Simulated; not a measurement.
# SiO2 (P3_221): O_i (8-fold void), q = +1

How does the lattice of SiO2 (P3_221) respond to O_i (8-fold void) at charge +1, and which states lie at the filling edge? The model is a cell of 72 host atoms with 1 O put in.

Calculated with an electronic-structure code; plane-wave PAW DFT, PBEsol; relaxation and single points of a defect supercell at fixed charge in a uniform background.

### Step 1. Set-up

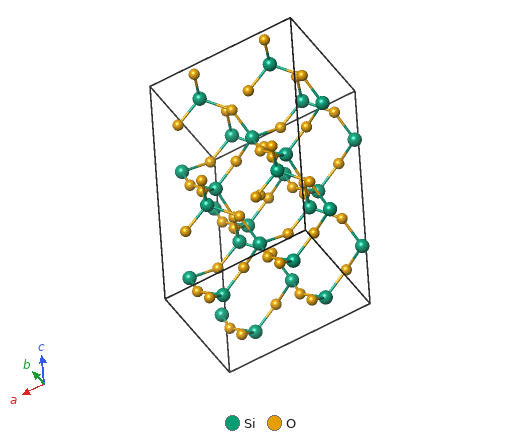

The starting structure, seen from a free direction (silicon teal, oxygen orange). Some periodic images of atoms are drawn too.

The cell holds 73 atoms: 24 Si and 49 O. Cell: a = 9.896 Å, b = 9.896 Å, c = 10.882 Å, α = 90.0°, β = 90.0°, γ = 120.0°. It derives from SiO2 (space group P3_221). Nearest the centre at fractional (1.000, 0.174, 0.417): O73 at 0.00 Å, O53 at 2.28 Å, O4 at 2.28 Å, O59 at 2.28 Å, O7 at 2.28 Å, O15 at 2.39 Å, O45 at 2.39 Å, Si11 at 2.48 Å. The cell carries charge +1.

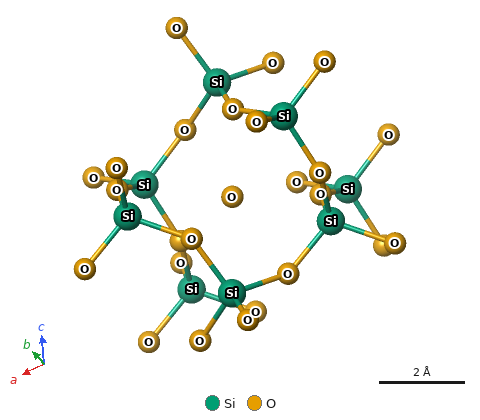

The atoms within 5 Å of the centre.

Coordinates:

```xyz
73
Lattice="9.8965 0.0000 0.0000 -4.9482 8.5706 0.0000 0.0000 0.0000 10.8825" Properties=species:S:1:pos:R:3 pbc="T T T"
Si   -1.1635    2.0152    1.8137
Si    1.3106    2.2701    0.0000
Si    2.3270    0.0000    3.6275
O    -1.0939    3.1405    2.9817
O     0.7926    3.6624    4.7954
O     0.3013    1.7677    1.1679
O     1.3802    1.1448    4.2733
O     2.7754    2.5176    0.6458
O     3.2668    0.6229    2.4595
Si   -1.1635    2.0152    7.2550
Si    1.3106    2.2701    5.4412
Si    2.3270    0.0000    9.0687
O    -1.0939    3.1405    8.4229
O     0.7926    3.6624   10.2367
O     0.3013    1.7677    6.6092
O     1.3802    1.1448    9.7145
O     2.7754    2.5176    6.0870
O     3.2668    0.6229    7.9008
Si   -3.6376    6.3005    1.8137
Si   -1.1635    6.5554    0.0000
Si   -0.1471    4.2853    3.6275
O    -3.5680    7.4258    2.9817
O    -1.6815    7.9477    4.7954
O    -2.1728    6.0530    1.1679
O    -1.0939    5.4301    4.2733
O     0.3013    6.8029    0.6458
O     0.7926    4.9082    2.4595
Si   -3.6376    6.3005    7.2550
Si   -1.1635    6.5554    5.4412
Si   -0.1471    4.2853    9.0687
O    -3.5680    7.4258    8.4229
O    -1.6815    7.9477   10.2367
O    -2.1728    6.0530    6.6092
O    -1.0939    5.4301    9.7145
O     0.3013    6.8029    6.0870
O     0.7926    4.9082    7.9008
Si    3.7848    2.0152    1.8137
Si    6.2589    2.2701    0.0000
Si    7.2752    0.0000    3.6275
O     3.8543    3.1405    2.9817
O     5.7409    3.6624    4.7954
O     5.2495    1.7677    1.1679
O     6.3284    1.1448    4.2733
O     7.7236    2.5176    0.6458
O     8.2150    0.6229    2.4595
Si    3.7848    2.0152    7.2550
Si    6.2589    2.2701    5.4412
Si    7.2752    0.0000    9.0687
O     3.8543    3.1405    8.4229
O     5.7409    3.6624   10.2367
O     5.2495    1.7677    6.6092
O     6.3284    1.1448    9.7145
O     7.7236    2.5176    6.0870
O     8.2150    0.6229    7.9008
Si    1.3106    6.3005    1.8137
Si    3.7848    6.5554    0.0000
Si    4.8011    4.2853    3.6275
O     1.3802    7.4258    2.9817
O     3.2668    7.9477    4.7954
O     2.7754    6.0530    1.1679
O     3.8543    5.4301    4.2733
O     5.2495    6.8029    0.6458
O     5.7409    4.9082    2.4595
Si    1.3106    6.3005    7.2550
Si    3.7848    6.5554    5.4412
Si    4.8011    4.2853    9.0687
O     1.3802    7.4258    8.4229
O     3.2668    7.9477   10.2367
O     2.7754    6.0530    6.6092
O     3.8543    5.4301    9.7145
O     5.2495    6.8029    6.0870
O     5.7409    4.9082    7.9008
O     9.0367    1.4892    4.5344
```

Screening for the image-charge correction: ε∞ = (2.49, 2.49, 2.52), ε0 = (4.63, 4.63, 4.85), from a response run on this crystal (DFPT, PBEsol) at that run's own cell.

The cell's shortest repeat is 9.9 Å.

The run is spin-polarised, with the moment locked to 1 μB.

### Step 2. Relaxing the atoms, PBEsol

Random displacements of about 0.05 Å break the site symmetry at the start, so that the relaxation can reach a distorted minimum if there is one. Forces are taken at one point at (¼, ¼, ¼). The cell holds 1 electron fewer than the neutral one, with a uniform background that keeps it neutral on the whole. The electron count is odd, so at least one spin is unpaired; this run locks the moment at 1 μB.

qp1_M1.relax/input.yaml

```yaml
crystal:
  lattice:
    - [4.94823701, 0.0, 0.0]
    - [-2.4741185, 4.28529895, 0.0]
    - [0.0, 0.0, 5.44124108]
  atoms:
    - { symbol: Si, position: [0.0, 0.47026278, 0.33333333] }
    - { symbol: Si, position: [0.52973722, 0.52973722, 0.0] }
    - { symbol: Si, position: [0.47026278, 0.0, 0.66666667] }
    - { symbol: O, position: [0.14535761, 0.73286517, 0.54798097] }
    - { symbol: O, position: [0.58750755, 0.85464239, 0.8813143] }
    - { symbol: O, position: [0.26713483, 0.41249245, 0.21464764] }
    - { symbol: O, position: [0.41249245, 0.26713483, 0.78535236] }
    - { symbol: O, position: [0.85464239, 0.58750755, 0.1186857] }
    - { symbol: O, position: [0.73286517, 0.14535761, 0.45201903] }
  supercell: [2, 2, 2]
  defects:
    - { interstitial: { symbol: O, position: [1.0, 0.173757, 0.416667] } }
total_charge: 1
basis:
  ecutwfc: 420
  xc_grid: 2
hamiltonian:
  xc: pbesol
  pseudopotentials: { kind: paw, paw: { folder: soft_1 }, xc_functional: pbe }
kpoints:
  mp_grid: { grid: [1, 1, 1], shift: [0.25, 0.25, 0.25] }
magnetization:
  spin_polarized: true
  initial_magnetization: 1
  spin_locking: { lock_magnetization: hard }
scf:
  occupations: { method: fixed }
  max_iter: 80
output:
  forces: true
  charged_corrections: { epsilon: [2.49, 2.49, 2.52], static_epsilon: [4.63, 4.63, 4.85] }
relax:
  f_tol: 0.02
  max_steps: 80
  random_displacement: { amplitude: 0.05, seed: 797 }
checkpoint:
  write: "../qp1_M1.relax.run"
  compress: false
  write_wavefunctions: true
  write_every: 100000
```

The run is started by

```sh
dft run input.yaml --threads 4 --pin off --max-ram 7536MiB --backend cpu --events-out ev --progress --plain --runs-dir out
```

Numbers of over 12 decimals in the logs are rounded to 6 here.

Output:

```text
[... repeated set-up lines and file paths are left out, and long positions are rounded to six places ...]
Engine: dft, aarch64-unknown-linux-gnu
Pseudopotentials: kind: paw
Pseudopotential: Si, paw, valence charge 4, recommended cutoff 420 eV (normal), soft_1/Si.paw
Pseudopotential: O, paw, valence charge 6, recommended cutoff 420 eV (normal), soft_1/O.paw
Functional definition: PBEsol
  exchange = pbesol_x
  correlation = pbesol_c
Crystal: 73 atoms, lattice volume = 923.038 Å³
Basis set: ecut = 420 eV, 18049 PW (Γ), exchange–correlation on 144×144×150 points (8 copies of the dense FFT grid, shifted against one another)
Bands: 268, of which v1, the nominal top of the filled ones, is band 195 counted from 1 (194 counted from 0)
Symmetry: 1 space group operations
k-points: 1
Non-local potential: Si, projectors of the file, l = 0: 2, l = 1: 2, l = 2: 1
Non-local potential: O, projectors of the file, l = 0: 2, l = 1: 2, l = 2: 1
PAW form: soft (Blöchl's): semilocal exchange-correlation on the pseudo side does not see the compensation charge
PAW frozen core: Si, regenerated for the run's functional, and the local potential with it (the file was generated under x = pbe(κ = 0.804, μ = 0.219515), c = pbe(β = 0.066725))
PAW frozen core: O, regenerated for the run's functional, and the local potential with it (the file was generated under x = pbe(κ = 0.804, μ = 0.219515), c = pbe(β = 0.066725))
PAW one-centre angular grid: Si, 110 points (default); XC on 64 Gauss nodes
PAW one-centre angular grid: O, 110 points (default); XC on 64 Gauss nodes
Initial density: superposition of atomic densities (chi_scale 0.1, normalization cell, long waves kept (reshape's long-wave potential 0.17 eV rms))
Starting moments: Σ|m| = 1 μB on 73 of 73 sites
Initial wavefunctions: pseudopotential atomic-orbital guess
Functional: x = pbesol(κ = 0.804, μ = 0.123457), c = pbesol(β = 0.046)
SCF iter   1: F=—  HF=-42514.116314 eV  |F-HF|=—  |Δ(HF+E_count)|=         —  Δρ=7.03e-2 (↑6.56e-2 ↓7.03e-2)  dr2=1.55e2  dr2_m=1.10e0  M=1.000 μB ∫|m|=1.049 μB  β_m=0.30  ethr=3.10e-3  ⟨swp⟩=5.0  Hψ=1746  notcnv=0  defer=138
preconditioner: auto → Resta (q_TF=auto, 2.362 Å⁻¹)  ε∞=2.8  [insulator: Δε(μ)=0.164 eV  Ē_g=17.799 eV  n_scr=212 (ndim 8)  ℏωp=24.1 eV  f_vac=0.006  ε∞_Penn≈2.8]
spin=Collinear: Resta preconditioning applied to the charge; magnetization (m = ρ↑ − ρ↓) channel mixes plain (no charge-response kernel on spin).
SCF iter   2: F=—  HF=-42479.341630 eV  |F-HF|=—  |Δ(HF+E_count)|=    3.48e1  Δρ=3.18e-2 (↑3.18e-2 ↓3.04e-2)  dr2=3.13e1  dr2_m=3.91e-1  M=1.000 μB ∫|m|=1.097 μB  β_m=0.39  ethr=3.10e-3  ⟨swp⟩=3.5  Hψ=956  notcnv=0  defer=143
SCF iter   3: F=—  HF=-42473.884665 eV  |F-HF|=—  |Δ(HF+E_count)|=    5.46e0  Δρ=2.52e-2 (↑2.23e-2 ↓2.52e-2)  dr2=1.29e1  dr2_m=2.15e-1  M=1.000 μB ∫|m|=1.118 μB  β_m=0.38  ethr=3.10e-3  ⟨swp⟩=3.0  Hψ=856  notcnv=0  defer=143
SCF iter   4: F=—  HF=-42473.076131 eV  |F-HF|=—  |Δ(HF+E_count)|=   8.09e-1  Δρ=2.16e-2 (↑2.16e-2 ↓1.68e-2)  dr2=1.79e1  dr2_m=1.13e-1  M=1.000 μB ∫|m|=1.492 μB  β_m=0.48  ethr=3.10e-3  ⟨swp⟩=2.5  Hψ=853  notcnv=0  defer=143
SCF iter   5: F=—  HF=-42474.869326 eV  |F-HF|=—  |Δ(HF+E_count)|=    1.79e0  Δρ=1.86e-2 (↑1.80e-2 ↓1.86e-2)  dr2=1.01e1  dr2_m=6.95e-2  M=1.000 μB ∫|m|=1.203 μB  β_m=0.38  ethr=3.10e-3  ⟨swp⟩=3.0  Hψ=788  notcnv=0  defer=143
SCF iter   6: F=—  HF=-42473.928077 eV  |F-HF|=—  |Δ(HF+E_count)|=   9.41e-1  Δρ=1.38e-2 (↑1.38e-2 ↓1.35e-2)  dr2=6.31e0  dr2_m=4.00e-2  M=1.000 μB ∫|m|=1.231 μB  β_m=0.69  ethr=2.58e-3  ⟨swp⟩=2.0  Hψ=555  notcnv=0  defer=139
SCF iter   7: F=—  HF=-42473.106686 eV  |F-HF|=—  |Δ(HF+E_count)|=   8.21e-1  Δρ=8.39e-3 (↑8.14e-3 ↓8.39e-3)  dr2=2.87e0  dr2_m=2.07e-2  M=1.000 μB ∫|m|=1.404 μB  β_m=0.78  ethr=1.62e-3  ⟨swp⟩=2.0  Hψ=551  notcnv=0  defer=143
SCF iter   8: F=—  HF=-42472.952198 eV  |F-HF|=—  |Δ(HF+E_count)|=   1.54e-1  Δρ=1.35e-2 (↑1.35e-2 ↓1.06e-2)  dr2=2.65e0  dr2_m=2.46e-1  M=1.000 μB ∫|m|=1.625 μB  β_m=0.57  ethr=7.38e-4  ⟨swp⟩=2.0  Hψ=557  notcnv=0  defer=143
SCF iter   9: F=—  HF=-42472.878213 eV  |F-HF|=—  |Δ(HF+E_count)|=   7.40e-2  Δρ=1.13e-2 (↑1.13e-2 ↓5.26e-3)  dr2=9.63e-1  dr2_m=4.38e-1  M=1.000 μB ∫|m|=1.967 μB  β_m=0.62  ethr=6.82e-4  ⟨swp⟩=2.0  Hψ=403  notcnv=0  defer=141
SCF iter  10: F=—  HF=-42472.917769 eV  |F-HF|=—  |Δ(HF+E_count)|=   3.96e-2  Δρ=9.62e-3 (↑9.62e-3 ↓4.73e-3)  dr2=8.57e-1  dr2_m=2.83e-1  M=1.000 μB ∫|m|=2.005 μB  β_m=0.27  ethr=2.48e-4  ⟨swp⟩=2.0  Hψ=549  notcnv=0  defer=143
SCF iter  11: F=—  HF=-42473.005216 eV  |F-HF|=—  |Δ(HF+E_count)|=   8.74e-2  Δρ=1.15e-2 (↑1.15e-2 ↓2.55e-3)  dr2=1.79e0  dr2_m=3.56e-1  M=1.000 μB ∫|m|=2.847 μB  β_m=0.19  ethr=2.20e-4  ⟨swp⟩=2.0  Hψ=775  notcnv=0  defer=143
SCF iter  12: F=—  HF=-42472.973588 eV  |F-HF|=—  |Δ(HF+E_count)|=   3.16e-2  Δρ=7.83e-3 (↑7.83e-3 ↓2.17e-3)  dr2=6.97e-1  dr2_m=1.69e-1  M=1.000 μB ∫|m|=2.627 μB  β_m=0.35  ethr=2.20e-4  ⟨swp⟩=2.5  Hψ=627  notcnv=0  defer=143
SCF iter  13: F=—  HF=-42472.975215 eV  |F-HF|=—  |Δ(HF+E_count)|=   1.63e-3  Δρ=5.34e-3 (↑5.34e-3 ↓2.06e-3)  dr2=4.09e-1  dr2_m=5.75e-2  M=1.000 μB ∫|m|=2.156 μB  β_m=0.32  ethr=1.79e-4  ⟨swp⟩=2.0  Hψ=405  notcnv=0  defer=143
SCF iter  14: F=—  HF=-42472.961920 eV  |F-HF|=—  |Δ(HF+E_count)|=   1.33e-2  Δρ=2.55e-3 (↑2.55e-3 ↓1.41e-3)  dr2=7.59e-2  dr2_m=2.36e-2  M=1.000 μB ∫|m|=2.440 μB  β_m=0.32  ethr=1.05e-4  ⟨swp⟩=2.0  Hψ=723  notcnv=0  defer=143
SCF iter  15: F=—  HF=-42472.964251 eV  |F-HF|=—  |Δ(HF+E_count)|=   2.33e-3  Δρ=6.07e-3 (↑6.07e-3 ↓1.28e-3)  dr2=4.39e-1  dr2_m=9.88e-2  M=1.000 μB ∫|m|=2.706 μB  β_m=0.27  ethr=1.95e-5  ⟨swp⟩=2.5  Hψ=551  notcnv=0  defer=143  recentre
SCF iter  16: F=—  HF=-42472.963010 eV  |F-HF|=—  |Δ(HF+E_count)|=   1.24e-3  Δρ=2.09e-3 (↑2.09e-3 ↓9.56e-4)  dr2=5.40e-2  dr2_m=1.40e-2  M=1.000 μB ∫|m|=2.462 μB  β_m=0.35  ethr=1.95e-5  ⟨swp⟩=2.0  Hψ=550  notcnv=0  defer=143
SCF iter  17: F=—  HF=-42472.965441 eV  |F-HF|=—  |Δ(HF+E_count)|=   2.43e-3  Δρ=1.32e-3 (↑1.32e-3 ↓4.59e-4)  dr2=2.45e-2  dr2_m=4.82e-3  M=1.000 μB ∫|m|=2.439 μB  β_m=0.44  ethr=1.39e-5  ⟨swp⟩=2.0  Hψ=773  notcnv=0  defer=143
SCF iter  18: F=—  HF=-42472.966343 eV  |F-HF|=—  |Δ(HF+E_count)|=   9.02e-4  Δρ=8.67e-4 (↑8.67e-4 ↓4.38e-4)  dr2=8.52e-3  dr2_m=2.79e-3  M=1.000 μB ∫|m|=2.421 μB  β_m=0.72  ethr=6.30e-6  ⟨swp⟩=2.0  Hψ=772  notcnv=0  defer=143
SCF iter  19: F=—  HF=-42472.969960 eV  |F-HF|=—  |Δ(HF+E_count)|=   3.62e-3  Δρ=1.65e-3 (↑1.65e-3 ↓5.32e-4)  dr2=3.95e-2  dr2_m=6.83e-3  M=1.000 μB ∫|m|=2.358 μB  β_m=0.25  ethr=2.19e-6  ⟨swp⟩=2.5  Hψ=794  notcnv=0  defer=143  recentre
[...]
relax step  14: F+E_penalty+E_count = -42477.75334026 eV  Δ(F+E_penalty+E_count) = -2.130e-2 eV  max|allowed force component| = 1.004e-1 eV/Å  Δτ_max = 0.0479 Å  (7 SCF iters, dr2 threshold 5.59e-6 eV, accepted)
relax step  15: F+E_penalty+E_count = -42477.75726927 eV  Δ(F+E_penalty+E_count) = -3.929e-3 eV  max|allowed force component| = 3.330e-2 eV/Å  Δτ_max = 0.0203 Å  (7 SCF iters, dr2 threshold 1.13e-6 eV, accepted)
relax step  16: F+E_penalty+E_count = -42477.75626791 eV  Δ(F+E_penalty+E_count) = +1.001e-3 eV  max|allowed force component| = 9.862e-2 eV/Å  Δτ_max = 0.0401 Å  (9 SCF iters, rejected (line search))
SCF iter   1: F=—  HF=-42477.757341 eV  |F-HF|=—  |Δ(HF+E_count)|=         —  Δρ=1.23e-3 (↑1.02e-3 ↓1.23e-3)  dr2=1.01e-2  dr2_m=4.83e-3  M=1.000 μB ∫|m|=1.075 μB  β_m=0.30  ethr=2.50e-5  ⟨swp⟩=6.0  Hψ=1067  notcnv=0  defer=143
SCF iter   2: F=—  HF=-42477.757807 eV  |F-HF|=—  |Δ(HF+E_count)|=   4.66e-4  Δρ=8.65e-4 (↑7.40e-4 ↓8.65e-4)  dr2=4.91e-3  dr2_m=2.51e-3  M=1.000 μB ∫|m|=1.075 μB  β_m=0.64  ethr=2.60e-6  ⟨swp⟩=2.0  Hψ=896  notcnv=0  defer=143
SCF iter   3: F=—  HF=-42477.759300 eV  |F-HF|=—  |Δ(HF+E_count)|=   1.49e-3  Δρ=2.98e-4 (↑2.07e-4 ↓2.98e-4)  dr2=1.65e-3  dr2_m=7.61e-5  M=1.000 μB ∫|m|=1.075 μB  β_m=0.53  ethr=1.26e-6  ⟨swp⟩=2.0  Hψ=793  notcnv=0  defer=143
SCF iter   4: F=—  HF=-42477.759032 eV  |F-HF|=—  |Δ(HF+E_count)|=   2.68e-4  Δρ=6.11e-5 (↑5.66e-5 ↓6.11e-5)  dr2=4.91e-5  dr2_m=6.38e-6  M=1.000 μB ∫|m|=1.075 μB  β_m=0.74  ethr=4.24e-7  ⟨swp⟩=2.0  Hψ=792  notcnv=0  defer=139
SCF iter   5: F=—  HF=-42477.758017 eV  |F-HF|=—  |Δ(HF+E_count)|=   1.01e-3  Δρ=3.42e-5 (↑3.21e-5 ↓3.42e-5)  dr2=2.79e-5  dr2_m=7.22e-7  M=1.000 μB ∫|m|=1.075 μB  β_m=0.64  ethr=1.26e-8  ⟨swp⟩=2.0  Hψ=789  notcnv=0  defer=136
SCF iter   6: F=—  HF=-42477.758012 eV  |F-HF|=—  |Δ(HF+E_count)|=   5.22e-6  Δρ=6.70e-6 (↑6.41e-6 ↓6.70e-6)  dr2=1.06e-6  dr2_m=1.34e-7  M=1.000 μB ∫|m|=1.075 μB  β_m=0.67  ethr=7.17e-9  ⟨swp⟩=2.0  Hψ=789  notcnv=0  defer=136
SCF iter   7: F=—  HF=-42477.758012 eV  |F-HF|=—  |Δ(HF+E_count)|=   5.02e-7  Δρ=3.40e-6 (↑2.76e-6 ↓3.40e-6)  dr2=2.52e-7  dr2_m=2.09e-8  M=1.000 μB ∫|m|=1.075 μB  β_m=0.80  ethr=2.72e-10  ⟨swp⟩=2.0  Hψ=789  notcnv=0  defer=136
SCF iter   8: F=—  HF=-42477.758013 eV  |F-HF|=—  |Δ(HF+E_count)|=   2.21e-7  Δρ=3.15e-6 (↑2.16e-6 ↓3.15e-6)  dr2=2.12e-7  dr2_m=4.99e-9  M=1.000 μB ∫|m|=1.075 μB  β_m=0.66  ethr=2.57e-11  ⟨swp⟩=4.0  Hψ=1615  notcnv=0
SCF iter   9: F=-42477.758013 eV  HF=-42477.758013 eV  |F-HF|=5.73e-9  |Δ(HF+E_count)|=   1.46e-8  Δρ=4.44e-7 (↑4.36e-7 ↓4.44e-7)  dr2=4.59e-9  dr2_m=4.81e-10  M=1.000 μB ∫|m|=1.075 μB  ethr=2.57e-11  ⟨swp⟩=2.0  Hψ=1645  notcnv=0
SCF 17 converged in 9 iterations: F = -42477.758013 eV  dr2 = 4.59e-9
relax step  17: F+E_penalty+E_count = -42477.75801258 eV  Δ(F+E_penalty+E_count) = -7.433e-4 eV  max|allowed force component| = 1.444e-2 eV/Å  Δτ_max = 0.0150 Å  (9 SCF iters, accepted)
NSCF: frozen V_eff on 1 k-points
the band table was solved once a step of the walk had ended and its energy, with any forces and stress, was formed, with the checks that follow a solve (2946 applications of the Hamiltonian). They found nothing against the state; [...]
SCF converged after 9 iterations
Stability checked in part: among states of this total moment the steps that led to this state did not find it unstable. No probe was made; neither looks for a lower state of another moment (fixed_total_moment; see scf.lower_state_search)
Magnetization: 1.0000 μB (195.0000 up, 194.0000 down)
Absolute magnetization: 1.0751 μB (∫|ρ↑−ρ↓|, with the PAW one-centre terms)
Spin contamination: 0.0020 ħ² per cell (⟨S²⟩ above its minimum at these occupations)
Per-site moments (μB) at R_I (Å): [(-0.000170844, 0.667075), (-9.624086224390381e-6, 0.667332), (-8.60638397231897e-6, 0.667770), [... 70 left out ...]
Free energy (F): -42477.758013 eV
Harris-Foulkes:  -42477.758013 eV  (|F-HF|=5.73e-9)
Internal energy: -42477.758013 eV  (E = F + TS)
E sigma→0 (E₀):  -42477.758013 eV
Fermi energy:    2.401800 (↑ 2.394196, ↓ 2.401800) eV
--- Per-component energies (eV) ---
  E_band       = -1744.690798
  E_kinetic    = 9439.101735
  E_local      = -23843.685610  (includes V_loc(G=0)·N_el)
  E_nonlocal   = 3109.907370
  E_hartree    = 8691.086376
  E_xc         = -4818.526060
  E_vxc        = -5608.506889  (∫ρ·V_xc dr)
  E_paw        = -19687.506701  (= ΣΔE_a)
  E_vpaw       = -2223.720792  (= ΣTr[D̂ρ^β])
  E_aug_tail   = 0.040669  (compensation charges beyond the density's cutoff)
  E_ewald      = -15370.662357
  E_core_change = 2.486565  (= ΣΔE_core)
  E_smearing   = -0.000000  (= −TS)
  E_closure    = -0.000000  (closes the sum)
  E_deformation_potential = 11.774479  (in the stress; not in F)
  Σ components = -42477.758013   (vs F -42477.758013, Δ=0.00e0)
--- Forces (eV/Å), atoms counted from 1 ---
  atom   1  Si    -0.00365900    -0.00405573    -0.00509018
  atom   2  Si    -0.00076170    -0.00821582    -0.00136537
  [... 1 atom left out ...]
  atom   4  O      0.00543563     0.00168479     0.00251383
  atom   5  O     -0.00296530     0.00410698    -0.00091820
  [... 1 atom left out ...]
  atom   7  O      0.00235263    -0.00411345    -0.00263110
  [... 3 atoms left out ...]
  atom  11  Si     0.00251895    -0.00510519    -0.00663762
  [... 3 atoms left out ...]
  atom  15  O      0.00204028    -0.00242725    -0.00087587
  [... 23 atoms left out ...]
  atom  39  Si    -0.00379239    -0.00118723     0.00286619
  [... 5 atoms left out ...]
  atom  45  O      0.00023504     0.00295353    -0.00547272
  [... 7 atoms left out ...]
  atom  53  O     -0.00551653     0.00001300     0.00288613
  [... 5 atoms left out ...]
  atom  59  O      0.00339283    -0.00053593     0.00082891
  [... 13 atoms left out ...]
  atom  73  O      0.01444042     0.00314915     0.00185085
  max |Σ_I F_I| component: 1.14e-5 eV/Å
--- Charged-cell corrections in eV (Makov–Payne, q = +1.000 e, ε = [4.630, 4.630, 4.850]) ---
  F (periodic)     = -42477.758013  (uncorrected; the corrections below are reported, never added to it)
  E_corr1          = +0.446651  (monopole, q²α_M/2ε̄L, of the cell on which ε is isotropic)
  F Makov-Payne    = -42477.311361  (F + E_corr1; no measured alignment; for a localised charge, not one spread in a band: unchecked)
  no potential alignment in this run, which stands beside a crystal: run the host's input off dft write-host-input, and read the two finished runs by dft place-levels (neither reads a slab, a wire or a sheet, whose cell leaves a vacuum)
--- Band table (eV) ---
  k-point 0 ↑: bands = ["-21.3331", "-16.7979", "-16.6820", "-16.5643", [... 260 left out ...] "13.9943", "14.0775", "14.1233", "14.1491"]
  k-point 0 ↓: bands = ["-20.8750", "-16.7921", "-16.6726", "-16.5597", [... 260 left out ...] "13.9999", "14.0866", "14.1293", "14.1555"]
--- Relaxed structure (17 steps of the walk, 15 accepted, 0 SCFs on fresh bases) ---
  F+E_penalty+E_count = -42477.75801258 eV   max|allowed force component| = 1.444e-2 eV/Å
  atoms:
    - { symbol: Si, position: [-0.002778, 0.236649, 0.163841] }
    - { symbol: Si, position: [0.259020, 0.261956, -0.000490] }
    [... 1 atom left out ...]
    - { symbol: O, position: [0.080055, 0.373526, 0.267482] }
    - { symbol: O, position: [0.298755, 0.426464, 0.439751] }
    [... 1 atom left out ...]
    - { symbol: O, position: [0.204449, 0.129769, 0.396316] }
    [... 3 atoms left out ...]
    - { symbol: Si, position: [0.271465, 0.265105, 0.499495] }
    [... 3 atoms left out ...]
    - { symbol: O, position: [0.149916, 0.212288, 0.616864] }
    [... 23 atoms left out ...]
    - { symbol: Si, position: [0.727310, -0.004686, 0.332803] }
    [... 5 atoms left out ...]
    - { symbol: O, position: [0.859688, 0.081019, 0.228204] }
    [... 7 atoms left out ...]
    - { symbol: O, position: [0.920334, 0.264009, 0.548231] }
    [... 5 atoms left out ...]
    - { symbol: O, position: [0.788557, 0.922820, 0.438479] }
    [... 13 atoms left out ...]
    - { symbol: O, position: [-0.027283, 0.226704, 0.444211] }
```

Elapsed: 8.5 min, on 4 threads of Arm Neoverse V2, shared host; peak memory 2.7 GiB; 33 min of CPU time.

(Part 1 of 2 ends here.)

[Logs are printed without paths, hosts, clocks, repeated set-up lines and the standing remarks that a program may print on its own settings, such as how far it seeks lower states.]

[Hosts, paths, dates, database ids (printed as entryN), source tags and the programs' standing remarks are cut or masked in the printed files.]

[A defect's name tells the site on which it was built; relaxed atoms can leave that site.]

[For some hosts the program warned that the k-mesh of the response run may be too coarse for force constants and the static dielectric constant; such warnings are not shown here.]
